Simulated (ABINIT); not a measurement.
# A GW run on SnS2 (P-3m1) in ABINIT, with inputs changed

A base run on SnS2 (P-3m1), then changed inputs.

Program: ABINIT 10.8.3. Level of theory: PBE and many-body steps on it, plane waves. Results are calculated unless marked as measured.

### 1. Starting point

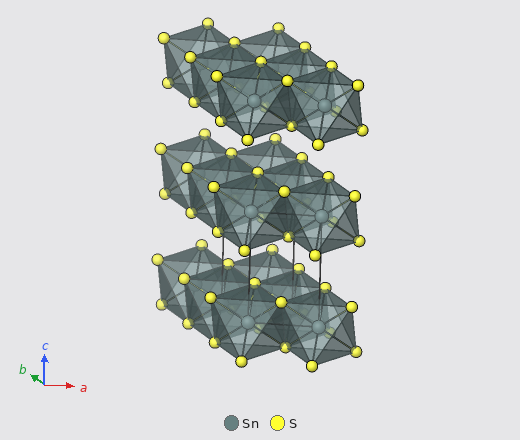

Start, viewed slightly off an axis; tin teal, sulfur yellow. 1×2×2 cells are drawn. Some periodic images of atoms are drawn too.

As a file:

```cif
data_structure
_symmetry_space_group_name_H-M 'P-3m1'
_symmetry_Int_Tables_number 164
_cell_length_a 3.6456
_cell_length_b 3.6456
_cell_length_c 5.8934
_cell_angle_alpha 90.000
_cell_angle_beta 90.000
_cell_angle_gamma 120.000
_cell_volume 67.83
loop_
_atom_site_label
_atom_site_type_symbol
_atom_site_symmetry_multiplicity
_atom_site_Wyckoff_symbol
_atom_site_fract_x
_atom_site_fract_y
_atom_site_fract_z
_atom_site_occupancy
Sn1 Sn 1 a 0.00000 0.00000 0.00000 1
S1 S 2 d 0.33333 0.66667 0.25232 1
```

 The runs that relaxed it are not among those shown.

### 2. Screening, 3×3×2 mesh, 219 bands, screening to 190.5 eV

This step: ABINIT 10.8.3; RPA screening on PBE, plane waves, norm-conserving pseudopotentials.

The RPA dielectric matrix is built and inverted for each q.

run.abi reads:

```
acell 3*1.0 Angstrom
rprim 
  3.645599877581 0.000000028408 0.000000000000
  -1.822799963392 3.157182091815 0.000000000000
  0.000000000000 0.000000000000 5.893400000000
ntypat 2
znucl 50 16
natom 3
typat 1 2 2
xred 
  0.000000000000 0.000000000000 0.000000000000
  0.333333333333 0.666666666667 0.252321583226
  0.666666666667 0.333333333333 0.747678416774
pp_dirpath "pseudos"
pseudos "Sn.upf, S.upf"
ecut 38
ngkpt 3 3 2
nshiftk 1
shiftk 0 0 0
kptopt 1
chksymbreak 0
istwfk *1
occopt 1
irdwfk 1
optdriver 3
nband 219
ecuteps 7
inclvkb 2
awtr 1
symchi 1
indata_prefix "in"
outdata_prefix "out"
tmpdata_prefix "tmp"
```

The run is started by

```console
$ OMP_NUM_THREADS=1 mpirun -n 4 abinit run.abi > log
```

Output:

```text
.Version 10.8.3 of ABINIT. v10.8.2 released Aug 2026.

 Symmetries : space group P-3 m 1 (#164); Bravais hP (primitive hexag.)
[... echo of the input left out ...]
== DATASET  1 ==================================================================
-   mpi_nproc: 4, omp_nthreads: 1 (-1 if OMP is not activated)

--- !DatasetInfo
iteration_state: {dtset: 1, }
dimensions: {natom: 3, nkpt: 6, mband: 219, nsppol: 1, nspinor: 1, nspden: 1, mpw: 5179, }
cutoff_energies: {ecut:  38.0, pawecutdg:  -1.0, }
electrons: {nelect:   3.40000000E+01, charge:   0.00000000E+00, occopt:   1.00000000E+00, tsmear:   1.00000000E-02, }

 SCREENING: Calculation of the susceptibility and dielectric matrices

 Based on a program developped by R.W. Godby, V. Olevano, G. Onida, and L. Reining.
 Incorporated in ABINIT by V. Olevano, G.-M. Rignanese, and M. Torrent.
.Using double precision arithmetic ; gwpc =  8

[... cell and pseudopotentials left out ...]
--------------------------------------------------------------------------------

 ==== K-mesh for the wavefunctions ====
 Number of points in the irreducible wedge :     6
[... list of points left out ...]
 Together with 12 symmetry operations and time-reversal symmetry
 yields    18 points in the full Brillouin Zone.

 ==== Q-mesh for the screening function ====
 Number of points in the irreducible wedge :     6
[... list of points left out ...]
 Together with 12 symmetry operations and time-reversal symmetry
 yields    18 points in the full Brillouin Zone.

 setmesh: FFT mesh size selected  =    24x   24x   45
          total number of points  =        25920

 vcoul_init : cutoff-mode = AUXILIARY_FUNCTION
 q-points for optical limit:   1
     1)      0.000010    0.000020    0.000030

- screening: taking advantage of time-reversal symmetry
- Maximum band index for partially occupied states nbvw = 17
- Remaining bands to be divided among processors   nbcw = 202
- Number of bands treated by each node ~50

 Number of electrons calculated from density =   34.0000; Expected =   34.0000
 average of density, n =  0.074276
 r_s =    1.4758
 omega_plasma =   26.2893 [eV]

 calculating chi0 at frequencies [eV] :
  1    0.000000E+00    0.000000E+00
  2    0.000000E+00    2.628933E+01

--------------------------------------------------------------------------------
  q-point number  1        q = ( 0.000000, 0.000000, 0.000000) [r.l.u.]
--------------------------------------------------------------------------------
[... chi0 elements left out ...]
 For q-point:  0.000010 0.000020 0.000030
  dielectric constant =  11.4009
  dielectric constant without local fields =  13.2739

  Average fulfillment of the sum rule on Im[epsilon] for q-point    1 :     77.83  [%]
[... wings left out ...]
  q-point number  2        q = ( 0.333333, 0.000000, 0.000000) [r.l.u.]
--------------------------------------------------------------------------------
[... chi0 elements left out ...]
  Average fulfillment of the sum rule on Im[epsilon] for q-point    2 :     81.22  [%]

 [... 4 further q-points ...]
```

It took 64 s on 4 MPI ranks of Intel Xeon Platinum 8259CL at 2.50GHz (Skylake/Cascade Lake), shared host; peak memory 1.2 GiB.

Numbers from this step:

- ε∞ with local fields, on this mesh, along the program's q direction: 11.40
- the same without local fields: 13.27
- plasma frequency: 26.29 eV
- plane waves in the screening matrix: 391

Local fields lower ε∞ by 14 %. On a Γ-centred mesh this coarse the value itself is usually too large, while a short band sum pulls it down.

### 3. Base

The self-energy is evaluated for the states that the input lists, and the levels follow from it, in one-shot runs by the linearised quasiparticle equation.

This step: G0W0 on PBE, plane waves, norm-conserving pseudopotentials.

Changes to run.abi since step 2:

```diff
@@ -24,8 +24,17 @@
 irdwfk 1
-optdriver 3
+optdriver 4
 nband 219
+gwcalctyp 0
+ecutsigx 38
+symsigma 1
+nkptgw 2
+kptgw 
+  0.0000000000 0.0000000000 0.0000000000
+  0.3333333333 0.0000000000 0.5000000000
+bdgw 
+  15 19
+  16 19
 ecuteps 7
-inclvkb 2
-awtr 1
-symchi 1
+irdscr 1
+ppmodel 1
 indata_prefix "in"
```

Output:

```text
.Version 10.8.3 of ABINIT. v10.8.2 released Aug 2026.

 Symmetries : space group P-3 m 1 (#164); Bravais hP (primitive hexag.)
[... echo of the input left out ...]
== DATASET  1 ==================================================================
-   mpi_nproc: 4, omp_nthreads: 1 (-1 if OMP is not activated)

--- !DatasetInfo
iteration_state: {dtset: 1, }
dimensions: {natom: 3, nkpt: 6, mband: 219, nsppol: 1, nspinor: 1, nspden: 1, mpw: 5179, }
cutoff_energies: {ecut:  38.0, pawecutdg:  -1.0, }
electrons: {nelect:   3.40000000E+01, charge:   0.00000000E+00, occopt:   1.00000000E+00, tsmear:   1.00000000E-02, }

 SIGMA: Calculation of the GW corrections

 Based on a program developped by R.W. Godby, V. Olevano, G. Onida, and L. Reining.
 Incorporated in ABINIT by V. Olevano, G.-M. Rignanese, and M. Torrent.
.Using double precision arithmetic ; gwpc =  8

[... cell and pseudopotentials left out ...]
--------------------------------------------------------------------------------

 ==== K-mesh for the wavefunctions ====
 Number of points in the irreducible wedge :     6
[... list of points left out ...]
 Together with 12 symmetry operations and time-reversal symmetry
 yields    18 points in the full Brillouin Zone.

 ==== Q-mesh for screening function ====
 Number of points in the irreducible wedge :     6
[... list of points left out ...]
 Together with 12 symmetry operations and time-reversal symmetry
 yields    18 points in the full Brillouin Zone.

 vcoul_init : cutoff-mode = AUXILIARY_FUNCTION
 q-points for optical limit:   1
     1)      0.000010    0.000020    0.000030
 setmesh: FFT mesh size selected  =    36x   36x   64
          total number of points  =        82944

 Number of electrons calculated from density =   34.0000; Expected =   34.0000
 average of density, n =  0.074276
 r_s =    1.4758
 omega_plasma =   26.2893 [eV]

 === KS Band Gaps ===
  >>>> For spin  1
   Minimum direct gap =   1.9244 [eV], located at k-point      :   0.0000  0.0000  0.0000
   Fundamental gap    =   1.8749 [eV], Top of valence bands at :   0.0000  0.0000  0.0000
                                       Bottom of conduction at :   0.3333  0.0000  0.5000
 SIGMA fundamental parameters:
 PLASMON POLE MODEL  1
 number of plane-waves for SigmaX                 5179
 number of plane-waves for SigmaC and W            391
 number of plane-waves for wavefunctions          5179
 number of bands                                   219
 number of independent spin polarizations            1
 number of spinorial components                      1
 number of k-points in IBZ                           6
 number of q-points in IBZ                           6
 number of symmetry operations                      12
 number of k-points in BZ                           18
 number of q-points in BZ                           18
 number of frequencies for dSigma/dE                 9
 frequency step for dSigma/dE [eV]                0.25
 number of omega for Sigma on real axis              0
 max omega for Sigma on real axis  [eV]           0.00
 zcut for avoiding poles [eV]                     0.10

 EPSILON^-1 parameters (SCR file):
 dimension of the eps^-1 matrix on file            391
 dimension of the eps^-1 matrix used               391
 number of plane-waves for wavefunctions          5179
 number of bands                                   219
 number of q-points in IBZ                           6
 number of frequencies                               2
 number of real frequencies                          1
 number of imag frequencies                          1

 matrix elements of self-energy operator (all in [eV])

 Perturbative Calculation

--- !SelfEnergy_ee
iteration_state: {dtset: 1, }
kpoint     : [   0.000,    0.000,    0.000, ]
spin       : 1
KS_gap     :    1.924
QP_gap     :    2.836
Delta_QP_KS:    0.912
data: !SigmaeeData |
     Band     E0 <VxcDFT>   SigX SigC(E0)      Z dSigC/dE  Sig(E)    E-E0       E
       15   4.423 -13.638 -16.286   1.923   0.768  -0.302 -14.195  -0.557   3.866
       16   4.423 -13.638 -16.286   1.923   0.768  -0.302 -14.195  -0.557   3.866
       17   4.746 -13.501 -16.066   1.800   0.771  -0.298 -14.091  -0.590   4.156
       18   6.671 -13.073  -8.876  -3.792   0.795  -0.258 -12.751   0.322   6.993
       19   8.466 -10.905  -6.205  -4.369   0.806  -0.240 -10.638   0.267   8.733

--- !SelfEnergy_ee
iteration_state: {dtset: 1, }
kpoint     : [   0.333,    0.000,    0.500, ]
spin       : 1
KS_gap     :    2.377
QP_gap     :    3.261
Delta_QP_KS:    0.884
data: !SigmaeeData |
     Band     E0 <VxcDFT>   SigX SigC(E0)      Z dSigC/dE  Sig(E)    E-E0       E
       16   3.696 -12.715 -15.586   2.044   0.771  -0.297 -13.352  -0.637   3.059
       17   4.244 -13.339 -16.038   1.942   0.768  -0.302 -13.921  -0.581   3.662
       18   6.621 -12.867  -8.978  -3.508   0.793  -0.261 -12.565   0.302   6.923
       19   9.731 -11.008  -6.284  -4.420   0.801  -0.248 -10.764   0.244   9.975

== END DATASET(S) ==============================================================
================================================================================

 -outvars: echo values of variables after computation  --------
           etotal      0.0000000000E+00
            nband         219
             nkpt           6
          spgroup         164
 [... the other variables as echoed above ...]

 Calculation completed.
```

The job ended after 41 s (4 MPI ranks; peak memory 1.2 GiB).

Numbers from this step:

* G0W0 gap on the points computed: 2.767 eV
* starting gap on the mesh: 1.875 eV
* k of the valence top: 0, 0, 0
* k of the conduction bottom: 0.3333, 0, 0.5
* Z at the valence top: 0.771
* Z at the conduction bottom: 0.793
* least direct G0W0 gap on the computed points: 2.837 eV

The gap on the mesh goes from 1.87 eV to 2.77 eV, a correction of +0.89 eV.

### 4. Coulomb singularity

Changes to run.abi since step 3:

```diff
@@ -39,2 +39,3 @@
 ppmodel 1
+gw_icutcoul 7
 indata_prefix "in"
```

Output:

```text
.Version 10.8.3 of ABINIT. v10.8.2 released Aug 2026.

 Symmetries : space group P-3 m 1 (#164); Bravais hP (primitive hexag.)
[... echo of the input left out ...]
== DATASET  1 ==================================================================
-   mpi_nproc: 4, omp_nthreads: 1 (-1 if OMP is not activated)

--- !DatasetInfo
iteration_state: {dtset: 1, }
dimensions: {natom: 3, nkpt: 6, mband: 219, nsppol: 1, nspinor: 1, nspden: 1, mpw: 5179, }
cutoff_energies: {ecut:  38.0, pawecutdg:  -1.0, }
electrons: {nelect:   3.40000000E+01, charge:   0.00000000E+00, occopt:   1.00000000E+00, tsmear:   1.00000000E-02, }

 SIGMA: Calculation of the GW corrections

 Based on a program developped by R.W. Godby, V. Olevano, G. Onida, and L. Reining.
 Incorporated in ABINIT by V. Olevano, G.-M. Rignanese, and M. Torrent.
.Using double precision arithmetic ; gwpc =  8

[... cell and pseudopotentials left out ...]
--------------------------------------------------------------------------------

 ==== K-mesh for the wavefunctions ====
 Number of points in the irreducible wedge :     6
[... list of points left out ...]
 Together with 12 symmetry operations and time-reversal symmetry
 yields    18 points in the full Brillouin Zone.

 ==== Q-mesh for screening function ====
 Number of points in the irreducible wedge :     6
[... list of points left out ...]
 Together with 12 symmetry operations and time-reversal symmetry
 yields    18 points in the full Brillouin Zone.

 vcoul_init : cutoff-mode = AUX_GB
 q-points for optical limit:   1
     1)      0.000010    0.000020    0.000030
 setmesh: FFT mesh size selected  =    36x   36x   64
          total number of points  =        82944

 Number of electrons calculated from density =   34.0000; Expected =   34.0000
[...]
number of omega for Sigma on real axis              0
 max omega for Sigma on real axis  [eV]           0.00
 zcut for avoiding poles [eV]                     0.10

 EPSILON^-1 parameters (SCR file):
 dimension of the eps^-1 matrix on file            391
 dimension of the eps^-1 matrix used               391
 number of plane-waves for wavefunctions          5179
 number of bands                                   219
 number of q-points in IBZ                           6
 number of frequencies                               2
 number of real frequencies                          1
 number of imag frequencies                          1

 matrix elements of self-energy operator (all in [eV])

 Perturbative Calculation

--- !SelfEnergy_ee
iteration_state: {dtset: 1, }
kpoint     : [   0.000,    0.000,    0.000, ]
spin       : 1
KS_gap     :    1.924
QP_gap     :    2.844
Delta_QP_KS:    0.920
data: !SigmaeeData |
     Band     E0 <VxcDFT>   SigX SigC(E0)      Z dSigC/dE  Sig(E)    E-E0       E
       15   4.423 -13.638 -16.485   2.013   0.765  -0.307 -14.276  -0.638   3.785
       16   4.423 -13.638 -16.485   2.013   0.765  -0.307 -14.276  -0.638   3.785
       17   4.746 -13.501 -16.265   1.891   0.768  -0.303 -14.172  -0.670   4.076
[...]
--- !SelfEnergy_ee
iteration_state: {dtset: 1, }
kpoint     : [   0.333,    0.000,    0.500, ]
spin       : 1
KS_gap     :    2.377
QP_gap     :    3.269
Delta_QP_KS:    0.891
data: !SigmaeeData |
     Band     E0 <VxcDFT>   SigX SigC(E0)      Z dSigC/dE  Sig(E)    E-E0       E
[...]
18   6.621 -12.867  -8.978  -3.599   0.790  -0.265 -12.638   0.229   6.850
       19   9.731 -11.008  -6.284  -4.511   0.798  -0.253 -10.838   0.171   9.902

== END DATASET(S) ==============================================================
================================================================================

 -outvars: echo values of variables after computation  --------
           etotal      0.0000000000E+00
            nband         219
             nkpt           6
          spgroup         164
 [... the other variables as echoed above ...]

 Calculation completed.
```

Run time: 42 s. Hardware: 4 MPI ranks; peak memory 1.2 GiB.

This step gave:

| Property | Result |
| --- | --- |
| G0W0 gap on the points computed | 2.774 eV |
| starting gap on the mesh | 1.875 eV |
| k of the valence top | 0, 0, 0 |
| k of the conduction bottom | 0.3333, 0, 0.5 |
| Z at the valence top | 0.768 |
| Z at the conduction bottom | 0.79 |
| least direct G0W0 gap on the computed points | 2.844 eV |

Against G0W0 in ABINIT (3×3×2 mesh, 219 bands, screening to 190.5 eV, Godby-Needs plasmon pole), the gap moves by +0.007 eV.

### 5. The runs together

Times are wall times on 4 MPI ranks of Intel Xeon Platinum 8259CL at 2.50GHz (Skylake/Cascade Lake), shared host, good to a factor of about two. A run's time includes the screening step that it read.

| run | mesh | bands | screening cutoff (eV) | DFT gap (eV) | gap on the mesh (eV) | direct (eV) | ε∞ used | time |
| --- | --- | --- | --- | --- | --- | --- | --- | --- |
| base | 3×3×2 | 219 | 190.5 | 1.875 | 2.767 | 2.837 | 11.40 | 1.8 min |
| Coulomb singularity | 3×3×2 | 219 | 190.5 | 1.875 | 2.774 | 2.844 | 11.40 | 1.8 min |

### 6. Outcome

- base: 2.767 eV
- Coulomb singularity: 2.774 eV
- known limits: not at the basis limit; no spin-orbit coupling; coarse k mesh

In words: Coulomb singularity: +0.007 eV against base (keys changed: gw_icutcoul). Bands and cutoff are finite, so the gap is not at the basis limit. The miss can reach some tenths of an eV and take either sign; the mesh is an error of its own. In the G0W0 runs levels were corrected at 2 k points alone, so a gap called «on the mesh» is the least over those, and an edge elsewhere would be missed. The 3×3×2 mesh is coarse for this cell, which bears on the long-range parts of exchange and screening. The many-body steps are scalar-relativistic: spin-orbit coupling is not in them.

[Paths, hosts, dates, memory and timing lines, banners, echoed tables and standing remarks are left out of the program output.]

[Logs are printed without paths, hosts, clocks, repeated set-up lines and the standing remarks that a program may print on its own settings, such as how far it seeks lower states.]

[Runs of the session that timed out or met a known fault of the program may be left out.]

[Hosts, paths, dates, database ids (printed as entryN), source tags and the programs' standing remarks are cut or masked in the printed files.]

[G0W0 gaps are taken among the corrected bands and points alone; a level outside them can change the order at an edge.]

[Where the unnamed code stands beside ABINIT at settings called matched, ABINIT's density can come from a denser mesh and the files from another edition; pairs whose starting gaps differed by over 0.03 eV were left out, so agreement reads better than it is.]
